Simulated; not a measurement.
# Pd: electron–phonon coupling and the meshes behind it

Palladium (Pd), cubic, space group Fm3̄m (No. 225), a = 3.945 Å. Computed with PBE. λ is the coupling constant of electrons and phonons, and the mesh of the coupling is the one on which the scattering of electrons was summed.

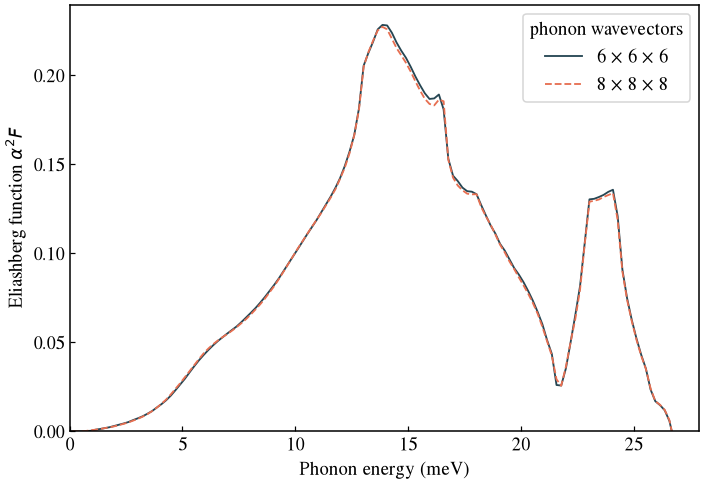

| phonon wavevectors | k-points | mesh of the coupling | λ | resistivity at 300 K (μΩ cm) |
| --- | --- | --- | --- | --- |
| 6 × 6 × 6 | 24 × 24 × 24 | 32 × 32 × 32 | 0.359 | 9.91 |
| 8 × 8 × 8 | 24 × 24 × 24 | 44 × 44 × 44 | 0.358 | 9.87 |

From the coarser to the finer set of meshes λ goes from 0.359 to 0.358, a change of 0.4 %. The table tells which of the meshes change from run to run. Halving the mesh of the coupling within the last run changes λ by 2 %, so it is settled no better than that. How far the last value still is from that of endlessly fine meshes can't be read off these runs.

What the underlying runs cost (DFPT phonons and electron-phonon coupling, PBE, Pd, 1 atom, k-mesh 24×24×24, cutoff 420 eV), all on 1 × NVIDIA GB200 with 16 threads of Arm Neoverse V2, shared host:

| q-mesh | dense mesh | wall time |
| --- | --- | --- |
| 6×6×6 | 32×32×32 | 2.1 min |
| 8×8×8 | 44×44×44 | 7.3 min |
